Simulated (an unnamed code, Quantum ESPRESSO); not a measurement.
# Optical response of a layer of TeWSe (model structure)

A sheet has no bulk dielectric constant, so the results for TeWSe (model structure) are given per area. The structure is a model built here, which may or may not match a known phase. The cell is first relaxed with the unnamed code.

Program: Quantum ESPRESSO 7.5. Level of theory: DFT, PBE, plane waves with norm-conserving potentials (PseudoDojo), scalar-relativistic, independent-particle optical response without local fields and without the non-local commutator. Results are calculated unless marked as measured.

## 1. The structure

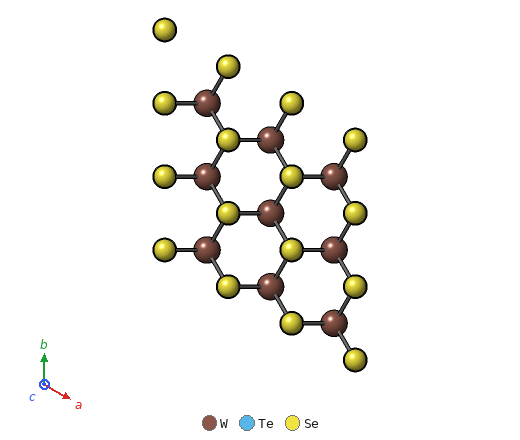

The cell as given, from above (tungsten brown, tellurium blue, selenium yellow). 3×3×1 cells are drawn. Bonds to atoms that aren't drawn are left out. Some periodic images of atoms are drawn too.

The cell holds 3 atoms: 1 W, 1 Te and 1 Se. Its edges and angles: a = 3.429 Å, b = 3.429 Å, c = 30.708 Å, α = 90.0°, β = 90.0°, γ = 120.0°. The Te of the upper face replaced by Se in a single layer of Te2W. Vacuum lies along c. The height across the vacuum is the one that the program set for its solve, not the one typed.

## 2. Relaxation

The structure was built or cut out here, so it is relaxed before any spectrum is computed.

This step: DFT, PBE, plane-wave PAW, default files, scalar-relativistic, relaxation (unnamed code).

The input, input.yaml:

```yaml
crystal:
  lattice:
    - [3.4289019093, 2.9e-09, 0.0]
    - [-1.7144509572, 2.9695161591, 0.0]
    - [0.0, 0.0, 19.58657358]
  atoms:
    - { symbol: W, position: [0.6666666667, 0.3333333333, 0.5] }
    - { symbol: Te, position: [0.0, 0.0, 0.41182941] }
    - { symbol: Se, position: [0.0, 0.0, 0.58817059] }
  periodic: [true, true, false]
kpoints:
  mp_grid: { grid: [8, 8, 1] }
scf:
  occupations: { method: fermi_dirac, width: 0.05 }
hamiltonian:
  xc: pbe
output:
  forces: true
  stress: true
relax:
  f_tol: 0.02
  max_steps: 50
  cell: {}
```

On the command line:

```
$ dft run input.yaml --threads 4 --pin off --max-ram 8192MiB --backend cpu --events-out ev --progress --plain --runs-dir out
```

Numbers of over 12 decimals in the logs are rounded to 6 here.

What it wrote:

```text
Warning: crystal.periodic: the lattice vector that does not repeat stood 0.000° off the slab's normal, 19.587 Å along it as the deck builds it. The run solves the slab on a vector along the normal, 30.708 Å long, with every atom where it was (on the deck's vector they left 16.13 Å outside them, and the widest stretch free of ions among them is 1.73 Å). A fractional position that the run reports is one of the run's ce [...]
crystal.periodic: the lattice vector that does not repeat stood 0.000° off the slab's normal, 19.587 Å along it as the deck builds it. The run solves the slab on a vector along the normal, 30.708 Å long, with every atom where it was (on the deck's vector they left 16.13 Å outside them, and the widest stretch free of ions among them is 1.73 Å). A fractional position that the run reports is one of the run's cell, which [...]
Engine: dft, aarch64-unknown-linux-gnu
Pseudopotentials: kind: paw
Pseudopotential: W, paw, valence charge 14, recommended cutoff 420 eV (normal), W.paw
Pseudopotential: Te, paw, valence charge 16, recommended cutoff 420 eV (normal), Te.paw
Pseudopotential: Se, paw, valence charge 16, recommended cutoff 420 eV (normal), Se.paw
Functional definition: PBE
  parameter kappa = 0.804
  parameter beta = 0.066725
  exchange = pbe_x(kappa = kappa, mu = beta*pi^2/3)
  correlation = pbe_c(beta = beta)
Crystal: 3 atoms, lattice volume = 312.673 Å³
Basis set: ecut = 420 eV, 6091 PW (Γ), exchange–correlation on 48×48×432 points (8 copies of the dense FFT grid, shifted against one another)
Bands: 28, of which v1, the nominal top of the filled ones, is band 23 counted from 1 (22 counted from 0)
Symmetry: 6 space group operations
Space group: P3m1 (ITA 156), of the structure as read, at distance tolerance 6.8e-5 Å
k-points: 10 of 64 (time reversal used)
Non-local potential: W, projectors of the file, l = 0: 3, l = 1: 2, l = 2: 2, l = 3: 1
Non-local potential: Te, projectors of the file, l = 0: 2, l = 1: 2, l = 2: 2, l = 3: 2
Non-local potential: Se, projectors of the file, l = 0: 2, l = 1: 2, l = 2: 3, l = 3: 1
PAW form: soft (Blöchl's): semilocal exchange-correlation on the pseudo side does not see the compensation charge
PAW one-centre angular grid: W, 590 points (default); XC on 64 Gauss nodes
PAW one-centre angular grid: Te, 590 points (default); XC on 64 Gauss nodes
PAW one-centre angular grid: Se, 590 points (default); XC on 64 Gauss nodes
Initial density: superposition of atomic densities (neutral atoms: chi_scale 0, normalization atom), corrected by the library's trained network
Initial wavefunctions: pseudopotential atomic-orbital guess
Functional: x = pbe(κ = 0.804, μ = 0.219515), c = pbe(β = 0.066725)
SCF iter   1: F=—  HF=-22834.484604 eV  |F-HF|=—  |Δ(HF+E_count)|=         —  Δρ=2.23e-3  dr2=1.39e-2  ethr=1.77e-3  ⟨swp⟩=14.8  Hψ=2019  notcnv=0
preconditioner: auto → Resta (q_TF=auto, 1.982 Å⁻¹)  ε∞=2.2  [insulator: Δε(μ)=1.655 eV  Ē_g=8.136 eV  σ=0.050 eV  W_gap=1.00  n_scr=18 (ndim 8)  ℏωp=8.9 eV  f_vac=0.760  D(μ)=0.00/eV (n_scr^D=0)  ε∞_Penn≈2.2  vacuum switching on, ρ_ref=4.8e-3 e/Å³]
SCF iter   2: F=—  HF=-22834.493280 eV  |F-HF|=—  |Δ(HF+E_count)|=   8.68e-3  Δρ=1.32e-3  dr2=2.53e-2  ethr=3.01e-5  ⟨swp⟩=3.8  Hψ=785  notcnv=0  defer=1
SCF iter   3: F=—  HF=-22834.492988 eV  |F-HF|=—  |Δ(HF+E_count)|=   2.92e-4  Δρ=9.62e-4  dr2=8.60e-3  ethr=3.01e-5  ⟨swp⟩=3.0  Hψ=484  notcnv=0  defer=1
SCF iter   4: F=—  HF=-22834.493534 eV  |F-HF|=—  |Δ(HF+E_count)|=   5.46e-4  Δρ=5.15e-4  dr2=1.83e-3  ethr=1.87e-5  ⟨swp⟩=2.6  Hψ=409  notcnv=0  defer=1
SCF iter   5: F=—  HF=-22834.493589 eV  |F-HF|=—  |Δ(HF+E_count)|=   5.51e-5  Δρ=1.48e-4  dr2=1.00e-4  ethr=3.98e-6  ⟨swp⟩=3.0  Hψ=425  notcnv=0  defer=1
SCF iter   6: F=—  HF=-22834.493590 eV  |F-HF|=—  |Δ(HF+E_count)|=   1.41e-6  Δρ=4.49e-5  dr2=6.33e-6  ethr=2.17e-7  ⟨swp⟩=3.0  Hψ=488  notcnv=0  defer=1
SCF iter   7: F=—  HF=-22834.493594 eV  |F-HF|=—  |Δ(HF+E_count)|=   4.08e-6  Δρ=1.06e-5  dr2=5.16e-7  ethr=1.38e-8  ⟨swp⟩=3.3  Hψ=559  notcnv=0  defer=1
SCF iter   8: F=-22834.493595 eV  HF=-22834.493595 eV  |F-HF|=4.47e-8  |Δ(HF+E_count)|=   8.06e-7  Δρ=3.25e-6  dr2=5.31e-8  ethr=2.17e-10  ⟨swp⟩=8.1  Hψ=1363  notcnv=0
SCF 1 converged in 8 iterations: F = -22834.493595 eV  dr2 = 5.31e-8
  greatest PAW one-centre occupation: 1.000 electrons in one spin orbital (limit 2), on the Se atom at site 2 (counted from 0), in its partial waves of l = 2
relax step   1: F+E_penalty+E_count = -22834.49359508 eV  Δ(F+E_penalty+E_count) = +0.000e0 eV  max|allowed force component| = 3.302e0 eV/Å  Δτ_max = 0.0000 Å  P = +1.983 N/m  Ω = 312.673 Å³  fix = [c, alpha, beta]  reactions: c +0.000 N/m  (8 SCF iters, dr2 threshold 1.00e-7 eV, accepted)
Crystal: 3 atoms, lattice volume = 314.767 Å³
Basis set: ecut = 420 eV, 6115 PW (Γ), exchange–correlation on 48×48×432 points (8 copies of the dense FFT grid, shifted against one another)
Initial density: handed on by an earlier stage of this run
Initial wavefunctions: those handed on with the density
iter 1 solved again at ethr=5.45e-4 eV; its pass at ethr=3.10e-3 eV (dr2=2.51e-1 eV) is discarded
SCF iter   1: F=—  HF=-22834.409514 eV  |F-HF|=—  |Δ(HF+E_count)|=         —  Δρ=5.46e-3  dr2=2.47e-1  ethr=5.45e-4  ⟨swp⟩=1.7  Hψ=2073  notcnv=0
preconditioner: auto → Resta (q_TF=auto, 1.980 Å⁻¹)  ε∞=2.3  [insulator: Δε(μ)=0.989 eV  Ē_g=7.931 eV  σ=0.050 eV  W_gap=1.00  n_scr=18 (ndim 8)  ℏωp=8.9 eV  f_vac=0.754  D(μ)=0.00/eV (n_scr^D=0)  ε∞_Penn≈2.3  vacuum switching on, ρ_ref=4.6e-3 e/Å³]
SCF iter   2: F=—  HF=-22834.426496 eV  |F-HF|=—  |Δ(HF+E_count)|=   1.70e-2  Δρ=4.08e-3  dr2=5.94e-1  ethr=5.36e-4  ⟨swp⟩=4.5  Hψ=539  notcnv=0  recentre
SCF iter   3: F=—  HF=-22834.388641 eV  |F-HF|=—  |Δ(HF+E_count)|=   3.79e-2  Δρ=3.26e-3  dr2=1.00e-1  ethr=5.36e-4  ⟨swp⟩=3.9  Hψ=556  notcnv=0  defer=1
SCF iter   4: F=—  HF=-22834.380609 eV  |F-HF|=—  |Δ(HF+E_count)|=   8.03e-3  Δρ=1.49e-3  dr2=1.23e-2  ethr=2.18e-4  ⟨swp⟩=3.0  Hψ=454  notcnv=0  defer=1
SCF iter   5: F=—  HF=-22834.380055 eV  |F-HF|=—  |Δ(HF+E_count)|=   5.53e-4  Δρ=3.63e-4  dr2=3.38e-4  ethr=2.67e-5  ⟨swp⟩=2.2  Hψ=403  notcnv=0  defer=1
SCF iter   6: F=—  HF=-22834.380072 eV  |F-HF|=—  |Δ(HF+E_count)|=   1.65e-5  Δρ=9.58e-5  dr2=4.29e-5  ethr=7.35e-7  ⟨swp⟩=3.4  Hψ=548  notcnv=0  defer=1
SCF iter   7: F=—  HF=-22834.380071 eV  |F-HF|=—  |Δ(HF+E_count)|=   8.92e-7  Δρ=2.38e-5  dr2=2.20e-6  ethr=9.32e-8  ⟨swp⟩=2.4  Hψ=399  notcnv=0  defer=1
[...]
SCF iter   1: F=—  HF=-22834.699465 eV  |F-HF|=—  |Δ(HF+E_count)|=         —  Δρ=2.68e-3  dr2=5.04e-2  ethr=1.15e-4  ⟨swp⟩=2.6  Hψ=1900  notcnv=0
preconditioner: auto → Resta (q_TF=auto, 1.980 Å⁻¹)  ε∞=2.3  [insulator: Δε(μ)=1.566 eV  Ē_g=7.927 eV  σ=0.050 eV  W_gap=1.00  n_scr=18 (ndim 8)  ℏωp=8.9 eV  f_vac=0.757  D(μ)=0.00/eV (n_scr^D=0)  ε∞_Penn≈2.3  vacuum switching on, ρ_ref=4.6e-3 e/Å³]
SCF iter   2: F=—  HF=-22834.701580 eV  |F-HF|=—  |Δ(HF+E_count)|=   2.12e-3  Δρ=1.91e-3  dr2=1.00e-1  ethr=1.10e-4  ⟨swp⟩=3.9  Hψ=520  notcnv=0
SCF iter   3: F=—  HF=-22834.693732 eV  |F-HF|=—  |Δ(HF+E_count)|=   7.85e-3  Δρ=1.17e-3  dr2=1.06e-2  ethr=1.10e-4  ⟨swp⟩=3.4  Hψ=501  notcnv=0
SCF iter   4: F=—  HF=-22834.693062 eV  |F-HF|=—  |Δ(HF+E_count)|=   6.70e-4  Δρ=6.53e-4  dr2=3.86e-3  ethr=2.30e-5  ⟨swp⟩=2.9  Hψ=471  notcnv=0
SCF iter   5: F=—  HF=-22834.692665 eV  |F-HF|=—  |Δ(HF+E_count)|=   3.97e-4  Δρ=1.85e-4  dr2=8.24e-5  ethr=8.40e-6  ⟨swp⟩=2.8  Hψ=421  notcnv=0  defer=1
SCF iter   6: F=—  HF=-22834.692646 eV  |F-HF|=—  |Δ(HF+E_count)|=   1.95e-5  Δρ=6.75e-5  dr2=3.09e-5  ethr=1.79e-7  ⟨swp⟩=4.2  Hψ=582  notcnv=0  defer=1
SCF iter   7: F=—  HF=-22834.692636 eV  |F-HF|=—  |Δ(HF+E_count)|=   9.85e-6  Δρ=1.72e-5  dr2=3.21e-6  ethr=6.71e-8  ⟨swp⟩=2.6  Hψ=383  notcnv=0  defer=1
SCF iter   8: F=—  HF=-22834.692634 eV  |F-HF|=—  |Δ(HF+E_count)|=   2.22e-6  Δρ=8.82e-6  dr2=7.66e-7  ethr=6.99e-9  ⟨swp⟩=3.0  Hψ=519  notcnv=0  defer=1
SCF iter   9: F=—  HF=-22834.692634 eV  |F-HF|=—  |Δ(HF+E_count)|=   5.01e-8  Δρ=1.14e-6  dr2=8.21e-9  ethr=1.66e-9  ⟨swp⟩=2.8  Hψ=386  notcnv=0  defer=1
SCF iter  10: F=—  HF=-22834.692634 eV  |F-HF|=—  |Δ(HF+E_count)|=   2.55e-9  Δρ=3.00e-7  dr2=3.59e-10  ethr=1.79e-11  ⟨swp⟩=4.1  Hψ=618  notcnv=0  defer=1
SCF iter  11: F=-22834.692634 eV  HF=-22834.692634 eV  |F-HF|=2.18e-10  |Δ(HF+E_count)|=  9.13e-10  Δρ=6.02e-8  dr2=1.41e-11  ethr=1.00e-12  ⟨swp⟩=8.9  Hψ=2080  notcnv=0
SCF 3 converged in 11 iterations: F = -22834.692634 eV  dr2 = 1.41e-11
relax step   3: F+E_penalty+E_count = -22834.69263367 eV  Δ(F+E_penalty+E_count) = -1.990e-1 eV  max|allowed force component| = 5.620e-1 eV/Å  Δτ_max = 0.0958 Å  P = -0.961 N/m  Ω = 315.228 Å³  energy of the carried Pulay correction = -1.108e-4 eV  fix = [c, alpha, beta]  reactions: c -0.000 N/m  (11 SCF iters, accepted)
[...]
relax step   4: F+E_penalty+E_count = -22834.70492436 eV  Δ(F+E_penalty+E_count) = -1.229e-2 eV  max|allowed force component| = 1.511e-1 eV/Å  Δτ_max = 0.0321 Å  P = -0.297 N/m  Ω = 315.929 Å³  energy of the carried Pulay correction = -1.410e-4 eV  fix = [c, alpha, beta]  reactions: c -0.000 N/m  (7 SCF iters, dr2 threshold 3.00e-7 eV, accepted)
[...]
relax step   5: F+E_penalty+E_count = -22834.70598607 eV  Δ(F+E_penalty+E_count) = -1.062e-3 eV  max|allowed force component| = 5.134e-2 eV/Å  Δτ_max = 0.0087 Å  P = +0.074 N/m  Ω = 313.762 Å³  energy of the carried Pulay correction = -4.734e-5 eV  fix = [c, alpha, beta]  reactions: c +0.000 N/m  (7 SCF iters, dr2 threshold 3.00e-7 eV, accepted)
[...]
relax step   6: F+E_penalty+E_count = -22834.70606119 eV  Δ(F+E_penalty+E_count) = -7.512e-5 eV  max|allowed force component| = 3.467e-4 eV/Å  Δτ_max = 0.0020 Å  P = -0.002 N/m  Ω = 314.213 Å³  energy of the carried Pulay correction = -6.688e-5 eV  fix = [c, alpha, beta]  reactions: c -0.000 N/m  (5 SCF iters, dr2 threshold 1.65e-7 eV, accepted)
Initial wavefunctions: pseudopotential atomic-orbital guess (no wavefunctions were taken with the density)
iter 1 solved again at ethr=1.13e-7 eV; its pass at ethr=3.10e-3 eV (dr2=5.20e-5 eV) is discarded
SCF iter   1: F=—  HF=-22834.704352 eV  |F-HF|=—  |Δ(HF+E_count)|=         —  Δρ=6.62e-5  dr2=3.89e-7  ethr=1.13e-7  ⟨swp⟩=6.8  Hψ=3239  notcnv=0
preconditioner: auto → Resta (q_TF=auto, 1.981 Å⁻¹)  ε∞=2.2  [insulator: Δε(μ)=1.651 eV  Ē_g=8.033 eV  σ=0.050 eV  W_gap=1.00  n_scr=18 (ndim 8)  ℏωp=8.9 eV  f_vac=0.758  D(μ)=0.00/eV (n_scr^D=0)  ε∞_Penn≈2.2  vacuum switching on, ρ_ref=4.7e-3 e/Å³]
SCF iter   2: F=—  HF=-22834.705446 eV  |F-HF|=—  |Δ(HF+E_count)|=   1.09e-3  Δρ=3.31e-5  dr2=1.82e-7  ethr=8.46e-10  ⟨swp⟩=4.5  Hψ=738  notcnv=0
SCF iter   3: F=—  HF=-22834.705961 eV  |F-HF|=—  |Δ(HF+E_count)|=   5.15e-4  Δρ=1.26e-5  dr2=6.69e-7  ethr=3.95e-10  ⟨swp⟩=3.9  Hψ=512  notcnv=0  recentre
SCF iter   4: F=—  HF=-22834.706116 eV  |F-HF|=—  |Δ(HF+E_count)|=   1.54e-4  Δρ=1.54e-6  dr2=6.87e-9  ethr=3.95e-10  ⟨swp⟩=3.3  Hψ=418  notcnv=0
SCF iter   5: F=—  HF=-22834.706123 eV  |F-HF|=—  |Δ(HF+E_count)|=   7.82e-6  Δρ=3.38e-7  dr2=1.94e-9  ethr=1.49e-11  ⟨swp⟩=3.9  Hψ=540  notcnv=0
SCF iter   6: F=—  HF=-22834.706123 eV  |F-HF|=—  |Δ(HF+E_count)|=   5.89e-7  Δρ=2.80e-7  dr2=2.17e-10  ethr=4.21e-12  ⟨swp⟩=2.7  Hψ=367  notcnv=0
SCF iter   7: F=—  HF=-22834.706123 eV  |F-HF|=—  |Δ(HF+E_count)|=   5.17e-7  Δρ=8.95e-8  dr2=2.16e-11  ethr=1.00e-12  ⟨swp⟩=3.2  Hψ=438  notcnv=0
SCF iter   8: F=-22834.706123 eV  HF=-22834.706123 eV  |F-HF|=7.23e-9  |Δ(HF+E_count)|=   1.29e-7  Δρ=1.93e-8  dr2=1.19e-12  ethr=1.00e-12  ⟨swp⟩=10.3  Hψ=1646  notcnv=0
SCF 7 converged in 8 iterations: F = -22834.706123 eV  dr2 = 1.19e-12
relax step   7: F+E_penalty+E_count = -22834.70612348 eV  Δ(F+E_penalty+E_count) = -6.228e-5 eV  max|allowed force component| = 3.748e-4 eV/Å  Δτ_max = 0.0000 Å  P = -0.003 N/m  Ω = 314.213 Å³  fix = [c, alpha, beta]  reactions: c -0.000 N/m  stress off target by 2.63e-3 N/m on what of the cell is left free  SCF on the basis re-selected at this cell (its energy is not comparable with the rows above)  (8 SCF iters)
basis re-selected at this cell: Δ(F+E_penalty+E_count) = -6.228e-5 eV, ΔP = -0.000 N/m vs the last step (what re-selecting the basis moved, of the pressure what is left beyond the Pulay correction that the steps carried, after the strain that the cell walked since its last selection, with what the two solves' SCF thresholds leave and, on support functions, any second-order correction that the steps lacked; it is no m [...]
SCF converged after 8 iterations
Free energy (F): -22834.706123 eV
Harris-Foulkes:  -22834.706123 eV  (|F-HF|=7.23e-9)
Internal energy: -22834.706123 eV  (E = F + TS)
E sigma→0 (E₀):  -22834.706123 eV
Entropy (-TS):   -0.000000 eV (-0.000 meV/atom)
Fermi energy:    -4.243200 eV
--- Per-component energies (eV) ---
  E_band       = -1530.944890
  E_kinetic    = 749.584893
  E_local      = -114645.709331  (includes V_loc(G=0)·N_el)
  E_nonlocal   = -903.950362
  E_hartree    = 56998.927875
  E_xc         = -495.329338
  E_vxc        = -441.035270  (∫ρ·V_xc dr)
  E_paw        = -15137.142009  (= ΣΔE_a)
  E_vpaw       = -287.689901  (= ΣTr[D̂ρ^β])
  E_aug_tail   = -0.000832  (compensation charges beyond the density's cutoff)
  E_ewald      = 50598.912981
  E_smearing   = -0.000000  (= −TS)
  E_closure    = 0.000000  (closes the sum)
  Σ components = -22834.706123   (vs F -22834.706123, Δ=0.00e0)
--- Forces (eV/Å), atoms counted from 1 ---
  atom   1  W      0.00000000     0.00000000     0.00006409
  atom   2  Te    -0.00000000    -0.00000000     0.00031039
  atom   3  Se     0.00000000    -0.00000000    -0.00037490
  max |Σ_I F_I| component: 4.11e-7 eV/Å
--- 2D stress c σ (N/m, compression-positive) ---
       -0.002635      -0.000000      -0.000000
       -0.000000      -0.002635      -0.000000
       -0.000000      -0.000000      -0.000000
  P = ½ c Tr σ = -0.0026 N/m
--- Relaxed structure (6 steps of the walk, 5 accepted, 1 SCFs on fresh bases) ---
  F+E_penalty+E_count = -22834.70612348 eV   max|allowed force component| = 3.748e-4 eV/Å   (the final SCF, on the basis selected at the relaxed cell)
  cell:  # Å, volume = 314.2128 Å³
    - [3.437336, 2.929431228541292e-9, 0]
    - [-1.718668, 2.976820, 0]
    - [0, 0, 30.707839]
  atoms:
    - { symbol: W, position: [0.666667, 0.333333, 0.321620] }
    - { symbol: Te, position: [1.2335811382928865e-17, 2.055968564898535e-18, 0.260640] }
    - { symbol: Se, position: [1.2335811382928865e-17, 2.0559685648985344e-18, 0.374495] }
```

It took 12 s on 4 threads of Arm Neoverse V2, shared host; peak memory 0.62 GiB.

With the open boundary the program solves in a cell lengthened to 30.7 Å along the normal; volumes below are of that cell.

The steps of the relaxation:

```csv
step,energy less that of the first step (eV),largest force component (eV/Å),volume (Å³)
1,0.0000,3.3019,312.67
2,0.1135,3.4396,314.77
3,-0.1990,0.5620,315.23
4,-0.2113,0.1511,315.93
5,-0.2124,0.0513,313.76
6,-0.2125,0.0003,314.21
7*,-0.2125,0.0004,314.21
```

Relaxation steps marked * repeat the geometry before them on a plane-wave basis chosen anew for their cell, so energy and pressure can jump there. Relaxation step 2 was tried and not accepted.

Forces are held to the 6 operations that the run works with; a distortion that breaks them can't arise in this run.

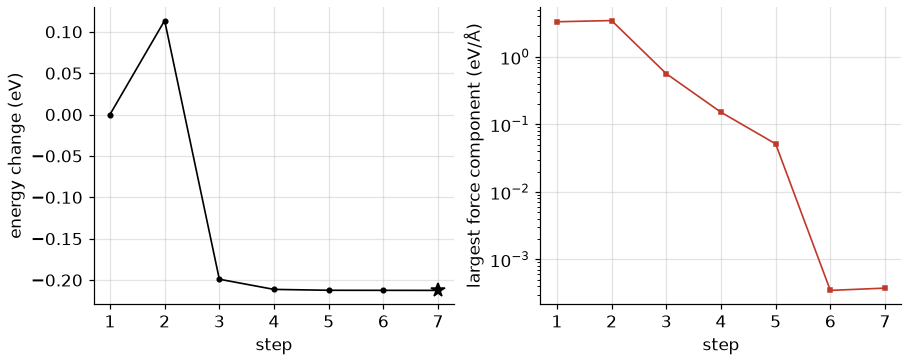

Energy and largest force along the relaxation. Stars mark steps on a basis chosen anew.

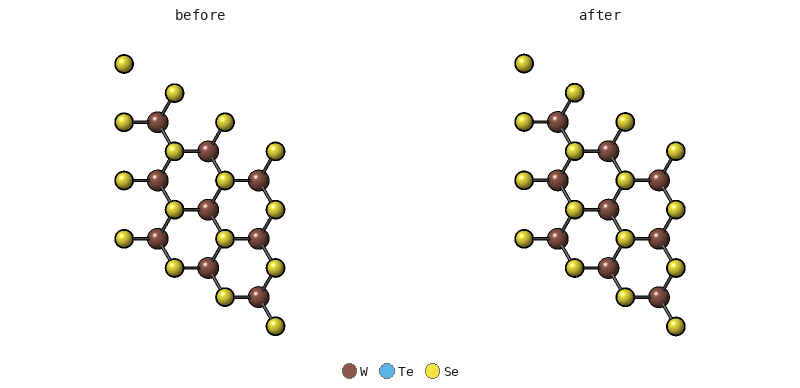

The structure before and after the relaxation, drawn at the same scale. Bonds to atoms that aren't drawn are left out.

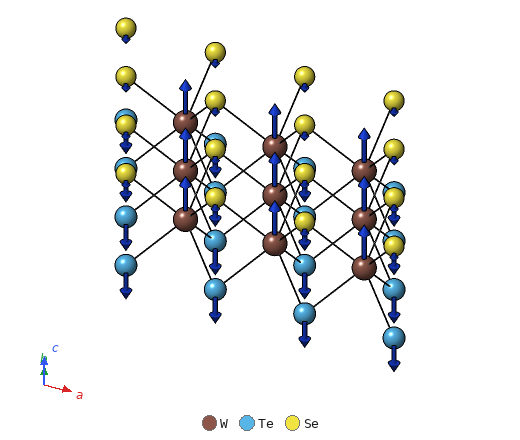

Displacements in the relaxation, exaggerated, measured against the changing cell; the longest in the cell stands for 0.08 Å. Bonds to atoms that aren't drawn are left out. 3×3×1 cells are drawn. Some periodic images of atoms are drawn too.

```csv
cell as run,before,after,change
a (Å),3.429,3.437,+0.2 %
b (Å),3.429,3.437,+0.2 %
```

The atoms that moved most (Å, along periodic axes as changes of fractional coordinates times the final cell, across vacuum about the mean position):

```csv
atom,dx,dy,dz,length
W1,0.000,0.000,0.083,0.083
Te2,0.000,0.000,-0.063,0.063
Se3,0.000,0.000,-0.020,0.020
```

The relaxed structure:

```xyz
3
Lattice="3.4373 0.0000 0.0000 -1.7187 2.9768 0.0000 0.0000 0.0000 30.7078" Properties=species:S:1:pos:R:3
W     1.7187    0.9923    9.8762
Te    0.0000    0.0000    8.0037
Se    0.0000    0.0000   11.4999
```

The relaxation ends with a largest force component of 3.8e-4 eV/Å.

[end of part 1 of 4]

[Machine, clock, banner and «Message from routine» lines are left out of the logs.]

[Logs are printed without paths, hosts, clocks, repeated set-up lines and the standing remarks that a program may print on its own settings, such as how far it seeks lower states.]

[Hosts, paths, dates, database ids (printed as entryN), source tags and the programs' standing remarks are cut or masked in the printed files.]
